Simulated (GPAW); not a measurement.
## LiBr: convergence and level of theory in optics

Aim: to see which settings the spectrum of LiBr depends on, and what each costs.

Main program and level: GPAW 26.7.0; DFT, LDA, plane-wave PAW (GPAW data sets), scalar-relativistic, RPA, optical limit.

**1. The starting structure**

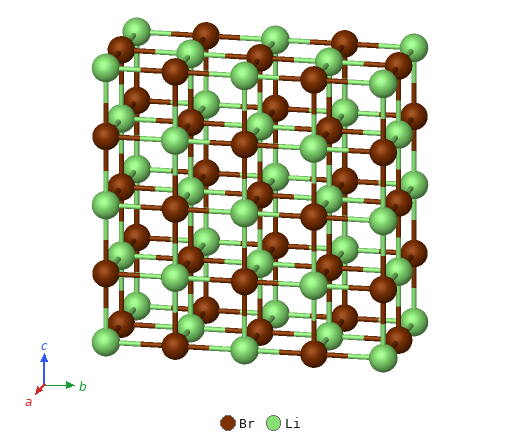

The starting structure, seen slightly off an axis (bromine brown, lithium green). 1×2×2 cells are drawn. This picture shows the conventional cell, with its axes. Some periodic images of atoms are drawn too.

**2. Ground state**

The self-consistent density comes first; it also tells whether there is a gap, which decides the occupations and the need for a Drude term.

This step: DFT, LDA, plane-wave PAW (GPAW data sets), scalar-relativistic, ground state (GPAW 26.7.0).

The input, gs.py:

```python
from ase import Atoms
from ase.dft.bandgap import bandgap
from gpaw import GPAW, PW, FermiDirac

atoms = Atoms(['Br', 'Li'],
              cell=[[0.000000000000, 2.750650000000, 2.750650000000],
                    [2.750650000000, 0.000000000000, 2.750650000000],
                    [2.750650000000, 2.750650000000, 0.000000000000]],
              scaled_positions=[[0.500000000000, 0.500000000000, 0.500000000000],
                                [0.000000000000, 0.000000000000, 0.000000000000]],
              pbc=[True, True, True])
atoms.calc = GPAW(mode=PW(450), xc='LDA', kpts={'size': (7, 7, 7), 'gamma': True},
                  occupations=FermiDirac(0.05), maxiter=150, txt='gs.txt')
print('energy (eV)', atoms.get_potential_energy())
print('Fermi level (eV)', atoms.calc.get_fermi_level())
print('valence electrons', atoms.calc.get_number_of_electrons())
print('gap (eV)', bandgap(atoms.calc, output=None)[0])
print('direct gap (eV)', bandgap(atoms.calc, direct=True, output=None)[0])
atoms.calc.write('gs.gpw')
```

Run with:

```bash
$ OMP_NUM_THREADS=1 python gs.py
```

Numbers of over 12 decimals in the logs are rounded to 6 here.

The log of the run:

```text
__  _  _
 | _ |_)|_||  |
 |__||  | ||/\| - 26.7.0

Versions:
  Python: 3.12.14
  ASE:    3.29.0
  Numpy:  2.5.5
  Scipy:  1.18.1
  Libxc:  7.0.0

Input parameters:
  mode=PW(ecut=450.000000),
  kpts=MonkhorstPack(size=(7, 7, 7), gamma=True),
  maxiter=150,
  occupations=Occupations(name='fermi-dirac', width=0.05, fixmagmom=False),
  xc=XC(name='LDA')

Diagonalizing LCAO Hamiltonian
Converting LCAO to pw mode

[...]
|          1 |         0.596 |     2.000 |
|          2 |         0.596 |     2.000 |
[...]
|          6 |        12.596 |     0.000 |
|          7 |        12.596 |     0.000 |

Gap: 4.648 eV
Transition (v -> c):
  (s=0, k=0, n=3, [0.00, 0.00, 0.00]) -> (s=0, k=0, n=4, [0.00, 0.00, 0.00])
No difference between direct/indirect transitions

--- standard output ---
energy (eV) -7.298483
Fermi level (eV) 2.834382
valence electrons 8.0
gap (eV) 4.648223
direct gap (eV) 4.648223
[key lines of the parts left out:]
Converged in 7 steps
Free energy:      -7.298483
dipole moment: (-3.189780, -3.189780, -3.189780)  # |e|*Ang
```

The job ended after 2.9 s (1 thread of Arm Neoverse V1, shared host; peak memory 0.12 GiB).

Read-outs, printed or worked out from the files:

* energy: -7.298 eV
* Fermi energy: 2.834 eV
* gap on the k-mesh: 4.648 eV
* direct gap on the mesh: 4.648 eV
* electrons: 8

There is a gap, 4.65 eV on this mesh (points off the mesh can give less), so no carriers' term is needed.

**3. Bands for the response**

At the fixed density, many empty bands are solved on the mesh of the response, since the spectrum sums over them.

This step: DFT, LDA, plane-wave PAW (GPAW data sets), scalar-relativistic, bands at fixed density (GPAW 26.7.0).

The input, nscf.py:

```python
from ase.dft.bandgap import bandgap
from gpaw import GPAW, FermiDirac

calc = GPAW('gs.gpw').fixed_density(kpts={'size': (16, 16, 16), 'gamma': True}, nbands=32, convergence={'bands': 26},
                                    occupations=FermiDirac(0.001), txt='nscf.txt')
print('gap (eV)', bandgap(calc, output=None)[0])
print('direct gap (eV)', bandgap(calc, direct=True, output=None)[0])
print('top band over the Fermi level (eV)', min(calc.get_eigenvalues(kpt=k)[25] for k in range(len(calc.get_ibz_k_points()))) - calc.get_fermi_level())
calc.write('full.gpw', mode='all')
```

Run with:

```bash
$ OMP_NUM_THREADS=1 python nscf.py
```

The log of the run:

```text
Diagonalizing LCAO Hamiltonian
Converting LCAO to pw mode
convergence criteria:
- Maximum integral of absolute [eigenst]ate change: 4e-08 eV^2 / valence electron
maximum number of iterations: 150

SCF iterations
|iter     |      energy | eigst |  dens |
|iter:   1||             | +3.45 |       |
|iter:   2||             | +1.76 |       |
|iter:   3||             | -0.58 |       |
[...]
|iter:   7||             | -6.20 |       |
|iter:   8||             | -7.16 |       |
|iter:   9||             | -7.72c|       |
SCF steps: 9
  __  _  _
 | _ |_)|_||  |
 |__||  | ||/\| - 26.7.0

Versions:
  Python: 3.12.14
  ASE:    3.29.0
  Numpy:  2.5.5
  Scipy:  1.18.1
  Libxc:  7.0.0

Input parameters:
  mode=PW(ecut=450.000000),
  convergence={'bands': 26},
  gpts=array([20, 20, 20]),
  kpts=MonkhorstPack(size=(16, 16, 16), gamma=True),
  maxiter=150,
  nbands=32,
  occupations=Occupations(name='fermi-dirac', width=0.001, fixmagmom=False),
  parallel={},
  xc=XC(name='LDA')

--- standard output ---
gap (eV) 4.641924
direct gap (eV) 4.648223
top band over the Fermi level (eV) 29.819348
```

It took 55 s on 1 thread; peak memory 0.22 GiB.

Numbers from this step:

| Quantity | Value |
| --- | --- |
| gap on the k-mesh | 4.642 eV |

**4. Dielectric function, RPA**

Transitions between filled and empty bands, summed over the zone, give the optical response, so mesh, band count and broadening shape it.

The induced potential is part of this response.

This step: DFT, LDA, plane-wave PAW (GPAW data sets), scalar-relativistic, RPA, optical limit (GPAW 26.7.0).

The input, df.py:

```python
from gpaw.response.df import DielectricFunction

df = DielectricFunction('full.gpw', frequencies={'type': 'nonlinear', 'domega0': 0.03, 'omega2': 8},
                        ecut=50,
                        eta=0.1,
                        nbands=26,
                        txt='df.txt')
for direction in ['x']:
    df.get_dielectric_function(xc='RPA', direction=direction, filename=f'df_{direction}.csv')
```

Run with:

```bash
$ OMP_NUM_THREADS=1 python df.py
```

The log of the run:

```text
Using integrator: PointIntegrator
NonLinearFrequencyDescriptor(from 0.000 to 51.018 eV, 468 points)
Nonperiodic BCs:  [False False False]
Using integrator: PointIntegrator
NonLinearFrequencyDescriptor(from 0.000 to 51.018 eV, 468 points)
Nonperiodic BCs:  [False False False]

Calculating chi0 body with:
    Ground state adapter containing:
    Number of spins: 1
    Number of kpoints: 4096
    Number of irreducible kpoints: 145
    Number of completely occupied states: 4
    Number of partially occupied states: 4

    Linear response parametrization:
    q_c: [0.0, 0.0, 0.0]
[...]
Calculating chi0 optical extensions with:
    Ground state adapter containing:
    Number of spins: 1
    Number of kpoints: 4096
    Number of irreducible kpoints: 145
    Number of completely occupied states: 4
    Number of partially occupied states: 4

    Linear response parametrization:
    Number of frequency points: 468
    Planewave cutoff: 50.0
    Number of bands: 26
    Number of planewaves: 27
    Broadening (eta): 0.1
Integrating chi0 head and wings.

Symmetries of q_c:
    Direct symmetries (Uq -> q): 48
    Indirect symmetries (TUq -> q): 0
In total 48 allowed symmetries.

145 groups of equivalent kpoints. 96.4599609375% reduction.

Integral kind: spectral function wings
```

It took 7.8 s on 1 thread; peak memory 0.19 GiB.

This step gave:

- electronic dielectric constant ε∞, mean over x, y and z (by symmetry where fewer were run): 3.269
- main peak of Im epsilon, first axis: 7.486 eV

The Im ε, E ∥ x has structure finer than the step of the table below, so its rows give means over 2 eV, whole bins alone (the curve runs from 0 to 19.9 eV). Peaks (eV: height): 6.3: 4.53, 6.8: 4.98, 7.5: 6.84, 8.9: 4.12.

Values under the direct gap are tails of Lorentzian lines. Im ε, E ∥ x against photon energy; means over each step:

| photon energy (eV) | Im ε, E ∥ x |
| --- | --- |
| 2 | 0.0180 |
| 4 | 0.152 |
| 6 | 2.98 |
| 8 | 4.07 |
| 10 | 3.46 |
| 12 | 2.15 |
| 14 | 0.732 |
| 16 | 0.550 |
| 18 | 0.483 |

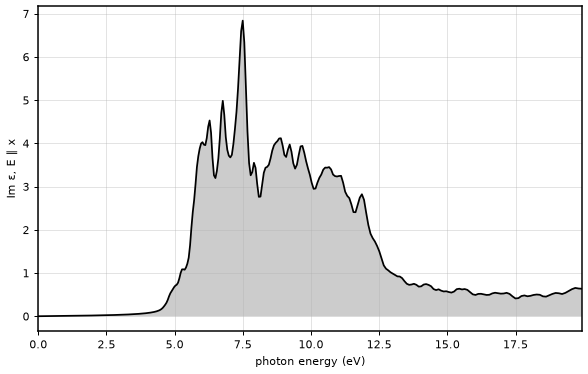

Im ε, E ∥ x, plotted against photon energy.

**5. Local-field cutoff, 100 eV**

The size of the dielectric matrix is changed.

df.py: that of step 4 with these lines changed.

```diff
@@ -3,3 +3,3 @@
 df = DielectricFunction('full.gpw', frequencies={'type': 'nonlinear', 'domega0': 0.03, 'omega2': 8},
-                        ecut=50,
+                        ecut=100,
                         eta=0.1,
```

Run with:

```bash
$ OMP_NUM_THREADS=1 python df.py
```

The log of the run:

```text
Using integrator: PointIntegrator
NonLinearFrequencyDescriptor(from 0.000 to 51.018 eV, 468 points)
Nonperiodic BCs:  [False False False]
Using integrator: PointIntegrator
NonLinearFrequencyDescriptor(from 0.000 to 51.018 eV, 468 points)
Nonperiodic BCs:  [False False False]

Calculating chi0 body with:
    Ground state adapter containing:
    Number of spins: 1
    Number of kpoints: 4096
    Number of irreducible kpoints: 145
    Number of completely occupied states: 4
    Number of partially occupied states: 4

    Linear response parametrization:
    q_c: [0.0, 0.0, 0.0]
[...]
Calculating chi0 optical extensions with:
    Ground state adapter containing:
    Number of spins: 1
    Number of kpoints: 4096
    Number of irreducible kpoints: 145
    Number of completely occupied states: 4
    Number of partially occupied states: 4

    Linear response parametrization:
    Number of frequency points: 468
    Planewave cutoff: 100.0
    Number of bands: 26
    Number of planewaves: 113
    Broadening (eta): 0.1
Integrating chi0 head and wings.

Symmetries of q_c:
    Direct symmetries (Uq -> q): 48
    Indirect symmetries (TUq -> q): 0
In total 48 allowed symmetries.

145 groups of equivalent kpoints. 96.4599609375% reduction.

Integral kind: spectral function wings
```

Elapsed: 11 s, on 1 thread; peak memory 0.45 GiB.

Read-outs, printed or worked out from the files:

```
electronic dielectric constant ε∞, mean over x, y and z (by symmetry where fewer were run) : 3.245
main peak of Im epsilon, first axis                                                        : 7.500 eV
```

The Im ε has structure finer than the step of the table below, so its rows give means over 1 eV, whole bins alone (the curve runs from 0 to 19.9 eV). Peaks (eV: height): base run 6.3: 4.53, 6.8: 4.98, 7.5: 6.84, 8.9: 4.12; local-field cutoff, 100 eV 6.3: 4.29, 6.8: 4.84, 7.5: 6.98, 8.9: 4.21.

The runs together. Table of Im ε by photon energy; means over each step:

| photon energy (eV) | base run | local-field cutoff, 100 eV |
| --- | --- | --- |
| 1 | 0.00748 | 0.00726 |
| 2 | 0.0172 | 0.0166 |
| 3 | 0.0338 | 0.0324 |
| 4 | 0.0819 | 0.0773 |
| 5 | 0.690 | 0.625 |
| 6 | 3.42 | 3.15 |
| 7 | 4.50 | 4.39 |
| 8 | 3.72 | 3.92 |
| 9 | 3.83 | 3.89 |
| 10 | 3.40 | 3.40 |
| 11 | 3.14 | 3.17 |
| 12 | 2.24 | 2.29 |
| 13 | 1.03 | 1.02 |
| 14 | 0.718 | 0.712 |
| 15 | 0.592 | 0.591 |
| 16 | 0.543 | 0.542 |
| 17 | 0.512 | 0.513 |
| 18 | 0.470 | 0.470 |
| 19 | 0.518 | 0.519 |

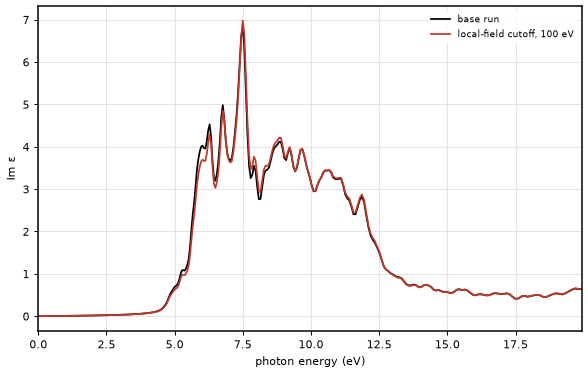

Im ε against photon energy.

ε∞ goes from 3.27 to 3.24 and the main peak hardly moves (7.486 to 7.500 eV), at about the same cost with the bands' step included (this step alone took 11 s, against 7.8 s).

**6. Fewer bands**

Transitions reach only as high as the empty bands summed, and the bands left out also lower the static response.

The input, df.py:

```python
from gpaw.response.df import DielectricFunction

df = DielectricFunction('full.gpw', frequencies={'type': 'nonlinear', 'domega0': 0.03, 'omega2': 8},
                        ecut=50,
                        eta=0.1,
                        nbands=11,
                        txt='df.txt')
for direction in ['x']:
    df.get_dielectric_function(xc='RPA', direction=direction, filename=f'df_{direction}.csv')
```

Run with:

```bash
$ OMP_NUM_THREADS=1 python df.py
```

The log of the run:

```text
Using integrator: PointIntegrator
NonLinearFrequencyDescriptor(from 0.000 to 31.274 eV, 399 points)
Nonperiodic BCs:  [False False False]
Using integrator: PointIntegrator
NonLinearFrequencyDescriptor(from 0.000 to 31.274 eV, 399 points)
Nonperiodic BCs:  [False False False]

Calculating chi0 body with:
    Ground state adapter containing:
    Number of spins: 1
    Number of kpoints: 4096
    Number of irreducible kpoints: 145
    Number of completely occupied states: 4
    Number of partially occupied states: 4

    Linear response parametrization:
    q_c: [0.0, 0.0, 0.0]
[...]
Calculating chi0 optical extensions with:
    Ground state adapter containing:
    Number of spins: 1
    Number of kpoints: 4096
    Number of irreducible kpoints: 145
    Number of completely occupied states: 4
    Number of partially occupied states: 4

    Linear response parametrization:
    Number of frequency points: 399
    Planewave cutoff: 50.0
    Number of bands: 11
    Number of planewaves: 27
    Broadening (eta): 0.1
Integrating chi0 head and wings.

Symmetries of q_c:
    Direct symmetries (Uq -> q): 48
    Indirect symmetries (TUq -> q): 0
In total 48 allowed symmetries.

145 groups of equivalent kpoints. 96.4599609375% reduction.

Integral kind: spectral function wings
```

Wall time 4.8 s (1 thread); peak memory 0.19 GiB.

Numbers from this step:

- electronic dielectric constant ε∞, mean over x, y and z (by symmetry where fewer were run): 3.251
- main peak of Im epsilon, first axis: 7.488 eV

The runs together. Table of Im ε by photon energy; read off at these points:

| photon energy (eV) | base run | fewer bands |
| --- | --- | --- |
| 0.0 | 0 | 0 |
| 1.0 | 0.00740 | 0.00736 |
| 2.0 | 0.0169 | 0.0168 |
| 3.0 | 0.0329 | 0.0327 |
| 4.0 | 0.0738 | 0.0734 |
| 5.0 | 0.688 | 0.690 |
| 6.0 | 4.01 | 4.01 |
| 6.3 | 4.43 | 4.42 |
| 6.8 | 4.78 | 4.73 |
| 7.0 | 3.70 | 3.65 |
| 7.5 | 6.80 | 6.65 |
| 8.0 | 3.22 | 3.13 |
| 9.0 | 3.81 | 3.52 |
| 10.0 | 3.16 | 3.10 |
| 11.0 | 3.24 | 3.35 |
| 12.0 | 2.48 | - |
| 13.0 | 0.985 | - |
| 14.0 | 0.688 | - |
| 15.0 | 0.570 | - |
| 16.0 | 0.496 | - |
| 17.0 | 0.524 | - |
| 18.0 | 0.467 | - |
| 19.0 | 0.536 | - |

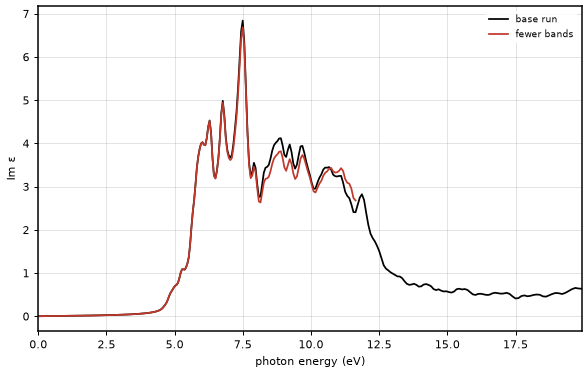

Im ε, plotted against photon energy.

ε∞ goes from 3.27 to 3.25 and the main peak stays at 7.49 eV, at about the same cost with the bands' step included (this step alone took 4.8 s, against 7.8 s).

**7. Bootstrap kernel with scissors of 2 eV**

A long-range kernel whose strength is iterated with ε.

This step: DFT, LDA, plane-wave PAW (GPAW data sets), scalar-relativistic, linear-response TDDFT with the bootstrap kernel, optical limit (GPAW 26.7.0).

The input, df.py:

```python
from gpaw.response.df import DielectricFunction

df = DielectricFunction('full.gpw', frequencies={'type': 'nonlinear', 'domega0': 0.03, 'omega2': 8},
                        ecut=50,
                        eta=0.1,
                        nbands=26,
                        eshift=2,
                        txt='df.txt')
for direction in ['x']:
    df.get_dielectric_function(xc='Bootstrap', direction=direction, filename=f'df_{direction}.csv')
```

Run with:

```bash
$ OMP_NUM_THREADS=1 python df.py
```

The log of the run:

```text
Using integrator: PointIntegrator
NonLinearFrequencyDescriptor(from 0.000 to 51.018 eV, 468 points)
Nonperiodic BCs:  [False False False]
Using integrator: PointIntegrator
NonLinearFrequencyDescriptor(from 0.000 to 51.018 eV, 468 points)
Nonperiodic BCs:  [False False False]

Calculating chi0 body with:
    Ground state adapter containing:
    Number of spins: 1
    Number of kpoints: 4096
    Number of irreducible kpoints: 145
    Number of completely occupied states: 4
    Number of partially occupied states: 4

    Linear response parametrization:
    q_c: [0.0, 0.0, 0.0]
[...]
Calculating chi0 optical extensions with:
    Ground state adapter containing:
    Number of spins: 1
    Number of kpoints: 4096
    Number of irreducible kpoints: 145
    Number of completely occupied states: 4
    Number of partially occupied states: 4

    Linear response parametrization:
    Number of frequency points: 468
    Planewave cutoff: 50.0
    Number of bands: 26
    Number of planewaves: 27
    Broadening (eta): 0.1
Integrating chi0 head and wings.

Symmetries of q_c:
    Direct symmetries (Uq -> q): 48
    Indirect symmetries (TUq -> q): 0
In total 48 allowed symmetries.

145 groups of equivalent kpoints. 96.4599609375% reduction.

Integral kind: spectral function wings
```

The job ended after 7.8 s (1 thread; peak memory 0.19 GiB).

Numbers from this step:

| Property | Result |
| --- | --- |
| electronic dielectric constant ε∞, mean over x, y and z (by symmetry where fewer were run) | 3.480 |
| main peak of Im epsilon, first axis | 7.638 eV |

The Im ε has structure finer than the step of the table below, so its rows give means over 1 eV, whole bins alone (the curve runs from 0 to 19.9 eV). Peaks (eV: height): base run 6.3: 4.53, 6.8: 4.98, 7.5: 6.84, 8.9: 4.12; bootstrap kernel with scissors of 2 eV 7.6: 13.4, 8.6: 7.67, 9.3: 6.78.

The runs together. Table of Im ε by photon energy; means over each step:

| photon energy (eV) | base run | bootstrap kernel with scissors of 2 eV |
| --- | --- | --- |
| 1 | 0.00748 | 0.00629 |
| 2 | 0.0172 | 0.0138 |
| 3 | 0.0338 | 0.0244 |
| 4 | 0.0819 | 0.0424 |
| 5 | 0.690 | 0.0818 |
| 6 | 3.42 | 0.238 |
| 7 | 4.50 | 3.39 |
| 8 | 3.72 | 9.21 |
| 9 | 3.83 | 6.17 |
| 10 | 3.40 | 3.35 |
| 11 | 3.14 | 3.46 |
| 12 | 2.24 | 2.65 |
| 13 | 1.03 | 2.11 |
| 14 | 0.718 | 1.36 |
| 15 | 0.592 | 0.679 |
| 16 | 0.543 | 0.549 |
| 17 | 0.512 | 0.489 |
| 18 | 0.470 | 0.465 |
| 19 | 0.518 | 0.455 |

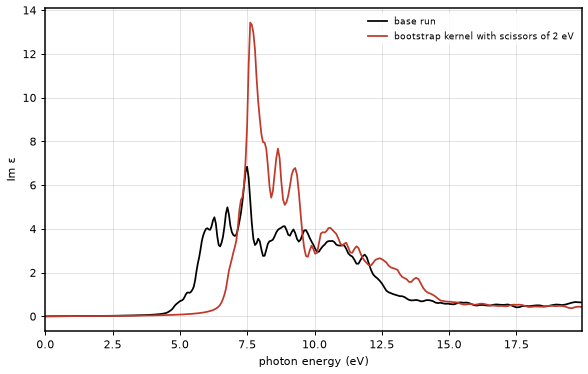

Im ε, plotted against photon energy.

ε∞ goes from 3.27 to 3.48 and the main peak goes from 7.49 to 7.64 eV, at about the same cost with the bands' step included (this step alone took 7.8 s, against 7.8 s). Kernel and scissors change together here, so their effects are mixed.

**8. ALDA kernel**

The adiabatic LDA kernel adds short-range exchange and correlation to the response; in crystals it binds no excitons.

This step: DFT, LDA, plane-wave PAW (GPAW data sets), scalar-relativistic, linear-response TDDFT with the ALDA kernel, optical limit (GPAW 26.7.0).

The input, df.py:

```python
from gpaw.response.df import DielectricFunction

df = DielectricFunction('full.gpw', frequencies={'type': 'nonlinear', 'domega0': 0.03, 'omega2': 8},
                        ecut=50,
                        eta=0.1,
                        nbands=26,
                        txt='df.txt')
for direction in ['x']:
    df.get_dielectric_function(xc='ALDA', direction=direction, filename=f'df_{direction}.csv')
```

Run with:

```bash
$ OMP_NUM_THREADS=1 python df.py
```

The log of the run:

```text
Using integrator: PointIntegrator
NonLinearFrequencyDescriptor(from 0.000 to 51.018 eV, 468 points)
Nonperiodic BCs:  [False False False]
Using integrator: PointIntegrator
NonLinearFrequencyDescriptor(from 0.000 to 51.018 eV, 468 points)
Nonperiodic BCs:  [False False False]

Calculating chi0 body with:
    Ground state adapter containing:
    Number of spins: 1
    Number of kpoints: 4096
    Number of irreducible kpoints: 145
    Number of completely occupied states: 4
    Number of partially occupied states: 4

    Linear response parametrization:
    q_c: [0.0, 0.0, 0.0]
[...]
Calculating chi0 optical extensions with:
    Ground state adapter containing:
    Number of spins: 1
    Number of kpoints: 4096
    Number of irreducible kpoints: 145
    Number of completely occupied states: 4
    Number of partially occupied states: 4

    Linear response parametrization:
    Number of frequency points: 468
    Planewave cutoff: 50.0
    Number of bands: 26
    Number of planewaves: 27
    Broadening (eta): 0.1
Integrating chi0 head and wings.

Symmetries of q_c:
    Direct symmetries (Uq -> q): 48
    Indirect symmetries (TUq -> q): 0
In total 48 allowed symmetries.

145 groups of equivalent kpoints. 96.4599609375% reduction.

Integral kind: spectral function wings
```

The job ended after 8.4 s (1 thread; peak memory 0.39 GiB).

Read-outs, printed or worked out from the files:

| Quantity | Value |
| --- | --- |
| electronic dielectric constant ε∞, mean over x, y and z (by symmetry where fewer were run) | 3.454 |
| main peak of Im epsilon, first axis | 7.450 eV |

The Im ε has structure finer than the step of the table below, so its rows give means over 2 eV, whole bins alone (the curve runs from 0 to 19.9 eV). Peaks (eV: height): base run 6.3: 4.53, 6.8: 4.98, 7.5: 6.84, 8.9: 4.12; ALDA kernel 6.3: 5.15, 6.8: 5.53, 7.4: 7.31, 9.2: 4.49.

The runs together. The Im ε by photon energy; means over each step:

| photon energy (eV) | base run | ALDA kernel |
| --- | --- | --- |
| 2 | 0.0180 | 0.0203 |
| 4 | 0.152 | 0.177 |
| 6 | 2.98 | 3.48 |
| 8 | 4.07 | 4.38 |
| 10 | 3.46 | 3.83 |
| 12 | 2.15 | 1.94 |
| 14 | 0.732 | 0.729 |
| 16 | 0.550 | 0.572 |
| 18 | 0.483 | 0.524 |

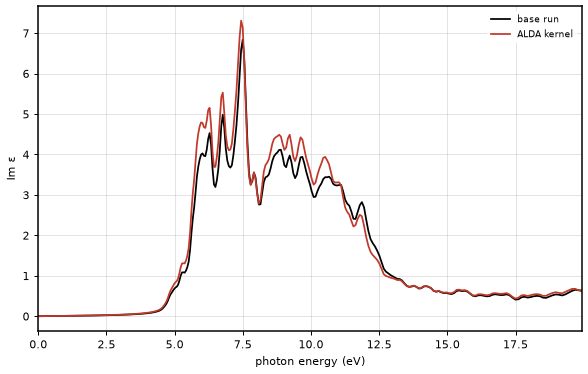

Im ε, plotted against photon energy.

ε∞ goes from 3.27 to 3.45 and the main peak goes from 7.49 to 7.45 eV, at about the same cost with the bands' step included (this step alone took 8.4 s, against 7.8 s).

(Part 1 of 2 ends here.)

[Machine, clock and banner lines and Python warnings are left out of the logs.]

[Logs are printed without paths, hosts, clocks, repeated set-up lines and the standing remarks that a program may print on its own settings, such as how far it seeks lower states.]

[Hosts, paths, dates, database ids (printed as entryN), source tags and the programs' standing remarks are cut or masked in the printed files.]
